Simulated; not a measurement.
Run report: Th₃Sb₄, field-gradient calculation

- system: Th₃Sb₄ (14 atoms in the cell)
- method: DFT, PBE, all-electron PAW with datasets made for the crystal, scalar-relativistic, no spin polarisation

It belongs to a series of runs on one base structure; here: all-electron datasets made for the crystal at the relaxed positions. Figures and captions count atoms from 1; the log counts them from 0 in places.

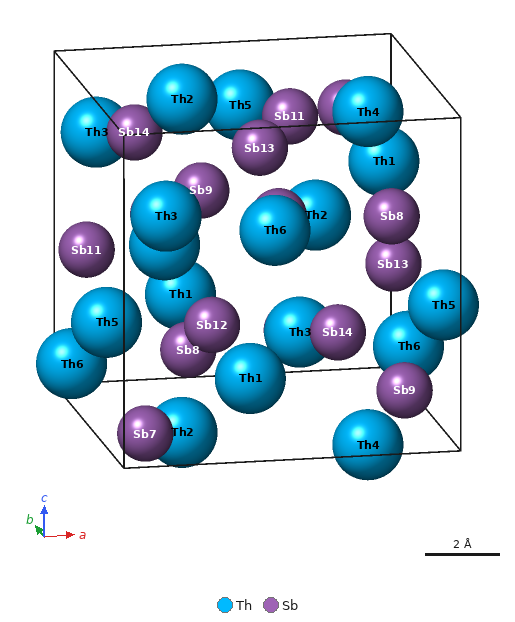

Figure 1. The input geometry (spheres-only view of the cell 2 times as large as that of the calculation, set on its symmetry axes, seen slightly off an axis; atoms are numbered from 1 in the order of the input).

Input
```yaml
crystal:
  lattice:
    - [-4.686, 4.686, 4.686]
    - [4.686, -4.686, 4.686]
    - [4.686, 4.686, -4.686]
  atoms:
    - { symbol: Th, position: [0.25, 0.625, 0.375] }
    - { symbol: Th, position: [0.375, 0.25, 0.625] }
    - { symbol: Th, position: [0.75, 0.875, 0.125] }
    - { symbol: Th, position: [0.125, 0.75, 0.875] }
    - { symbol: Th, position: [0.625, 0.375, 0.25] }
    - { symbol: Th, position: [0.875, 0.125, 0.75] }
    - { symbol: Sb, position: [0.1598870446, 0.1598870446, 0.1598870446] }
    - { symbol: Sb, position: [0.8401129554, 0.5, 0.0] }
    - { symbol: Sb, position: [0.5, 0.0, 0.3401129554] }
    - { symbol: Sb, position: [0.0, 0.8401129554, 0.5] }
    - { symbol: Sb, position: [0.3401129554, 0.5, 0.0] }
    - { symbol: Sb, position: [0.6598870446, 0.6598870446, 0.6598870446] }
    - { symbol: Sb, position: [0.0, 0.3401129554, 0.5] }
    - { symbol: Sb, position: [0.5, 0.0, 0.8401129554] }
kpoints:
  mp_grid: { grid: [5, 5, 5] }
scf:
  occupations: { method: fermi_dirac, width: 0.05 }
hamiltonian:
  xc: pbe
  pseudopotentials: { kind: all_electron, datasets: crystal }
output:
  forces: true
  stress: true
  populations: false
  efg: { quadrupole_moments_barn: { Sb: -0.543 }, contact_densities: true }
```

Machine: 1 thread of Arm Neoverse V2, 24 GiB of memory available, shared host.

Launched with:
```bash
dft run input.yaml --threads 1 --pin off --max-ram 3072MiB --backend cpu --events-out ev --progress --plain --runs-dir out
```

What the program printed
```
hamiltonian.pseudopotentials.datasets: crystal makes datasets for this crystal and solves the spheres of its atoms anew in each pass: cutoff 280.0 eV, the density's 1120.0 eV; recipe 9b6b69781e36.33, for an error of 0.50 meV an atom under PBE, 7.0 meV for the cell; an energy difference from a run of another recipe may be off by several times the error for the cell, under r2SCAN by more, where some 0.1 meV an atom stays at smaller errors; Sb in spheres of 1.376 Å, 15 of its electrons in bands; Th in spheres of 1.376 Å, 12 of its electrons in bands
Sb, Th: output.efg is read without spin–orbit coupling, which moves field gradients at and beside such atoms by some per cent and up to a factor of two; PAW files take it under magnetization.noncollinear and magnetization.spin_orbit
Engine: dft, aarch64-unknown-linux-gnu
Pseudopotentials: kind: all_electron
Pseudopotential: Th, paw, valence charge 12, recommended cutoff 280 eV (normal), crystal/all_electron/pbe/scalar/gaussian/Th, Koelling and Harmon's equation, gaussian nucleus
Pseudopotential: Sb, paw, valence charge 15, recommended cutoff 280 eV (normal), crystal/all_electron/pbe/scalar/gaussian/Sb, Koelling and Harmon's equation, gaussian nucleus
Functional definition: PBE
  parameter kappa = 0.804
  parameter beta = 0.06672455060314922
  exchange = pbe_x(kappa = kappa, mu = beta*pi^2/3)
  correlation = pbe_c(beta = beta)
Crystal: 14 atoms, lattice volume = 411.592 Å³
Basis set: ecut = 280 eV, 4321 PW (Γ), exchange–correlation on 90×90×90 points (8 copies of the dense FFT grid, shifted against one another)
Bands: 116, of which v1, the nominal top of the filled ones, is band 96 counted from 1 (95 counted from 0)
Symmetry: 24 space group operations
Space group: I-43d (ITA 220), of the structure as read, at distance tolerance 7.4e-5 Å
k-points: 10 of 125 (time reversal used)
Non-local potential: Th, projectors of the file, l = 0: 2, l = 1: 2, l = 2: 1, l = 3: 2
Non-local potential: Sb, projectors of the file, l = 0: 1, l = 1: 1, l = 2: 2
PAW form: soft (Blöchl's): semilocal exchange-correlation on the pseudo side does not see the compensation charge
PAW one-centre angular grid: Th, 590 points (default); XC on its mesh's 1799 points in the sphere
PAW one-centre angular grid: Sb, 590 points (default); XC on its mesh's 1863 points in the sphere
Initial density: superposition of atomic densities (neutral atoms: chi_scale 0, normalization atom)
Initial wavefunctions: pseudopotential atomic-orbital guess
Functional: x = pbe(κ = 0.804, μ = 0.2195149727645171), c = pbe(β = 0.06672455060314922)
iter 1 solved again at ethr=1.34e-2 eV; its pass at ethr=1.00e-1 eV (dr2=2.58e1 eV) is discarded
SCF iter   1: F=—  HF=-5726782.515057 eV  |F-HF|=—  |Δ(HF+E_count)|=         —  Δρ=6.23e-2  dr2=2.50e1  ethr=1.34e-2  ⟨swp⟩=3.0  Hψ=5794  notcnv=0
preconditioner: auto → Resta (q_TF=auto, 2.403 Å⁻¹)  ε∞=3.9  [insulator: Δε(μ)=0.187 eV  Ē_g=10.819 eV  σ=0.050 eV  W_gap=0.56  n_scr=86 (ndim 8)  ℏωp=18.3 eV  f_vac=0.000  D(μ)=0.41/eV (n_scr^D=0)  ε∞_Penn≈3.9]
SCF iter   2: F=—  HF=-5726777.110732 eV  |F-HF|=—  |Δ(HF+E_count)|=    5.40e0  Δρ=3.23e-2  dr2=5.70e0  ethr=1.30e-2  ⟨swp⟩=4.9  Hψ=2837  notcnv=0
iter 3 solved again at ethr=2.05e-4 eV; its pass at ethr=2.97e-3 eV (dr2=3.94e-1 eV) is discarded
SCF iter   3: F=—  HF=-5726775.339009 eV  |F-HF|=—  |Δ(HF+E_count)|=    1.77e0  Δρ=8.89e-3  dr2=4.80e-1  ethr=2.05e-4  ⟨swp⟩=7.3  Hψ=7114  notcnv=0  defer=96
eigensolver tolerance schedule calibrated: the retry pair's looser diagonalisation under-reported the residual by θ = 0.18 (0.15/decade); ethr = c·dr2/N_el runs at the constant in force after the calibration composes with the one it found (an armed cap, an earlier calibration), c = 4.2e-2
SCF iter   4: F=—  HF=-5726775.300705 eV  |F-HF|=—  |Δ(HF+E_count)|=   3.83e-2  Δρ=2.24e-3  dr2=2.10e-2  ethr=1.04e-4  ⟨swp⟩=8.2  Hψ=3487  notcnv=0  defer=32
SCF iter   5: F=—  HF=-5726775.307197 eV  |F-HF|=—  |Δ(HF+E_count)|=   6.49e-3  Δρ=1.10e-3  dr2=8.81e-3  ethr=4.56e-6  ⟨swp⟩=6.1  Hψ=3773  notcnv=0  defer=14
SCF iter   6: F=—  HF=-5726775.304442 eV  |F-HF|=—  |Δ(HF+E_count)|=   2.76e-3  Δρ=3.02e-4  dr2=3.66e-4  ethr=1.91e-6  ⟨swp⟩=6.3  Hψ=3579  notcnv=0  defer=6
SCF iter   7: F=—  HF=-5726775.304449 eV  |F-HF|=—  |Δ(HF+E_count)|=   6.78e-6  Δρ=7.58e-5  dr2=1.54e-5  ethr=7.95e-8  ⟨swp⟩=5.2  Hψ=3562  notcnv=0  defer=2
SCF iter   8: F=—  HF=-5726775.304451 eV  |F-HF|=—  |Δ(HF+E_count)|=   1.48e-6  Δρ=5.93e-5  dr2=2.03e-5  ethr=3.35e-9  ⟨swp⟩=5.7  Hψ=3168  notcnv=0  defer=1
SCF iter   9: F=—  HF=-5726775.304444 eV  |F-HF|=—  |Δ(HF+E_count)|=   6.84e-6  Δρ=1.10e-5  dr2=6.71e-7  ethr=3.35e-9  ⟨swp⟩=5.6  Hψ=2945  notcnv=0  defer=1
SCF iter  10: F=-5726775.304444 eV  HF=-5726775.304444 eV  |F-HF|=1.40e-8  |Δ(HF+E_count)|=   1.72e-7  Δρ=1.77e-6  dr2=1.74e-8  ethr=1.46e-10  ⟨swp⟩=5.4  Hψ=3262  notcnv=0
SCF 1 converged in 10 iterations: F = -5726775.304441 eV  dr2 = 1.74e-8
  Residual-converged pass: ⟨swp⟩=6.0  Hψ=3177  notcnv=0  max |occ|·‖R‖ = 6.5e-6 eV (tolerance 6.7e-6 eV)  dr2=1.68e-8  dr2_onsite=6.73e-9  max |Δocc| = 7.9e-9
  greatest PAW one-centre occupation: 0.995 electrons in one spin orbital (limit 2), on the Sb atom at site 10 (counted from 0), in its partial waves of l = 2
```

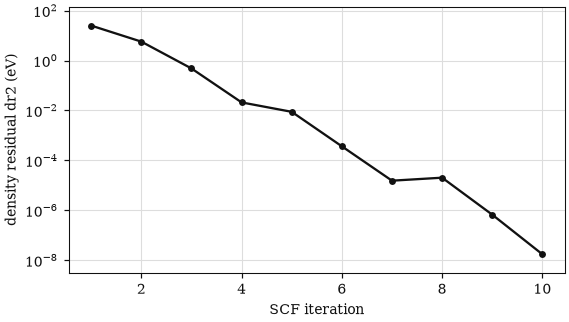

Figure 2. Convergence of the self-consistent field: density residual dr2 against the SCF iteration. The residual falls almost steadily, with no more than small rises.

```
SCF converged after 10 iterations
Free energy (F): -5726775.304441 eV
Harris-Foulkes:  -5726775.304441 eV  (|F-HF|=1.40e-8)
Internal energy: -5726775.295936 eV  (E = F + TS)
E sigma→0 (E₀):  -5726775.300189 eV
Entropy (-TS):   -0.008506 eV (-0.608 meV/atom)
Past the cutoff: the bands carry plane waves up to 1.75 times it, of which those up to 1.5 times it add -0.000507 eV an atom, each by itself; the spheres take 0.000179 eV an atom off the energy for waves past 1.75 times it
By the cutoff:   a pressure is off by up to 0.005 GPa (1.2 times the spheres' own share and the shells' term, over an atom's volume, and 0.004 GPa: a bound that held against runs at twice the plane waves)
Past the cutoffs: a stress includes 0.0003 GPa for waves and charges beyond them, in addition to the slope of what the spheres take
In the spheres:  the bands' charges fall short by 2.3e-6 e at most (sound up to 1e-3)
Fermi energy:    17.370204 eV
--- Per-component energies (eV) ---
  E_band       = -296.593352
  E_kinetic    = 2674.728410
  E_local      = -10360.619376  (includes V_loc(G=0)·N_el)
  E_nonlocal   = 117.622429
  E_hartree    = 4965.925681
  E_xc         = -1762.287185
  E_vxc        = -2160.768785  (∫ρ·V_xc dr)
  E_paw        = -5746418.826436  (= ΣΔE_a)
  E_vpaw       = -42207.527981  (= ΣTr[D̂ρ^β])
  E_ewald      = -17699.946411
  E_smearing   = -0.008506  (= −TS)
  E_closure    = 41708.106951  (closes the sum)
  Σ components = -5726775.304441   (vs F -5726775.304441, Δ=0.00e0)
  The terms above E_closure are by the made datasets' own strengths, without shells solved beside the bands.
--- Forces (eV/Å), atoms counted from 1 ---
  atom   1  Th     0.00000000     0.00000000     0.00000000
  atom   2  Th     0.00000000    -0.00000000     0.00000000
  atom   3  Th     0.00000000    -0.00000000     0.00000000
  atom   4  Th     0.00000000     0.00000000    -0.00000000
  atom   5  Th     0.00000000    -0.00000000     0.00000000
  atom   6  Th    -0.00000000     0.00000000     0.00000000
  atom   7  Sb     0.00562443     0.00562443     0.00562443
  atom   8  Sb     0.00562443    -0.00562443    -0.00562443
  atom   9  Sb    -0.00562443    -0.00562443     0.00562443
  atom  10  Sb    -0.00562443     0.00562443    -0.00562443
  atom  11  Sb     0.00562443    -0.00562443    -0.00562443
  atom  12  Sb     0.00562443     0.00562443     0.00562443
  atom  13  Sb    -0.00562443     0.00562443    -0.00562443
  atom  14  Sb    -0.00562443    -0.00562443     0.00562443
  max |Σ_I F_I| component: 1.31e-16 eV/Å
--- Stress (GPa, compression-positive) ---
        2.044275       0.000000       0.000000
       -0.000000       2.044275       0.000000
       -0.000000       0.000000       2.044275
  P = ⅓ Tr σ = 2.0443 GPa (20.443 kbar)
--- PAW observables at the nuclei: V_zz in 10²¹ V/m², potentials from the cell's mean, atoms counted from 1 ---
  atom   1  Th V_zz =    +1.359618   η = 0.0000   by run symmetry: allowed
            electrostatic potential = -20418.422639 V   contact ρ = 31047108.015324 e/Å³
  atom   2  Th V_zz =    +1.359618   η = 0.0000   by run symmetry: allowed
            electrostatic potential = -20418.422639 V   contact ρ = 31047108.015309 e/Å³
  atom   3  Th V_zz =    +1.359618   η = 0.0000   by run symmetry: allowed
            electrostatic potential = -20418.422639 V   contact ρ = 31047108.015324 e/Å³
  atom   4  Th V_zz =    +1.359618   η = 0.0000   by run symmetry: allowed
            electrostatic potential = -20418.422639 V   contact ρ = 31047108.015309 e/Å³
  atom   5  Th V_zz =    +1.359618   η = 0.0000   by run symmetry: allowed
            electrostatic potential = -20418.422640 V   contact ρ = 31047108.015405 e/Å³
  atom   6  Th V_zz =    +1.359618   η = 0.0000   by run symmetry: allowed
            electrostatic potential = -20418.422640 V   contact ρ = 31047108.015405 e/Å³
  atom   7  Sb V_zz =    -3.651314   η = 0.0000   by run symmetry: allowed   C_q = +47.9406 MHz
            electrostatic potential = -8415.498607 V   contact ρ = 1349947.341323 e/Å³
  atom   8  Sb V_zz =    -3.651314   η = 0.0000   by run symmetry: allowed   C_q = +47.9406 MHz
            electrostatic potential = -8415.498607 V   contact ρ = 1349947.341326 e/Å³
  atom   9  Sb V_zz =    -3.651314   η = 0.0000   by run symmetry: allowed   C_q = +47.9406 MHz
            electrostatic potential = -8415.498607 V   contact ρ = 1349947.341323 e/Å³
  atom  10  Sb V_zz =    -3.651314   η = 0.0000   by run symmetry: allowed   C_q = +47.9406 MHz
            electrostatic potential = -8415.498607 V   contact ρ = 1349947.341326 e/Å³
  atom  11  Sb V_zz =    -3.651314   η = 0.0000   by run symmetry: allowed   C_q = +47.9406 MHz
            electrostatic potential = -8415.498607 V   contact ρ = 1349947.341323 e/Å³
  atom  12  Sb V_zz =    -3.651314   η = 0.0000   by run symmetry: allowed   C_q = +47.9406 MHz
            electrostatic potential = -8415.498607 V   contact ρ = 1349947.341326 e/Å³
  atom  13  Sb V_zz =    -3.651314   η = 0.0000   by run symmetry: allowed   C_q = +47.9406 MHz
            electrostatic potential = -8415.498607 V   contact ρ = 1349947.341323 e/Å³
  atom  14  Sb V_zz =    -3.651314   η = 0.0000   by run symmetry: allowed   C_q = +47.9406 MHz
            electrostatic potential = -8415.498607 V   contact ρ = 1349947.341326 e/Å³
```

Key numbers

```json
{"quantity": "outcome", "value": "converged"}
{"quantity": "space group (tolerance 0.01 Å)", "value": "I-43d (220)"}
{"quantity": "electrons in bands (core shells apart)", "value": "192"}
{"quantity": "free energy", "value": "−5726775.3044 eV"}
{"quantity": "Fermi energy", "value": "17.370 eV"}
{"quantity": "pressure", "value": "2.04 GPa"}
{"quantity": "field gradient V_zz (10²¹ V/m²)", "value": "Th 1.36, Th 1.36, Th 1.36, Th 1.36, Th 1.36, Th 1.36, Sb −3.65, Sb −3.65 (the first 8 of 14 sites)"}
{"quantity": "largest force (length of the vector)", "value": "0.010 eV/Å"}
{"quantity": "wall time", "value": "4 min"}
{"quantity": "peak memory", "value": "1.9 GiB"}
```

Remarks

Warnings of the run: the field gradients leave out spin–orbit coupling. Spin–orbit coupling is left out, which matters for Th.
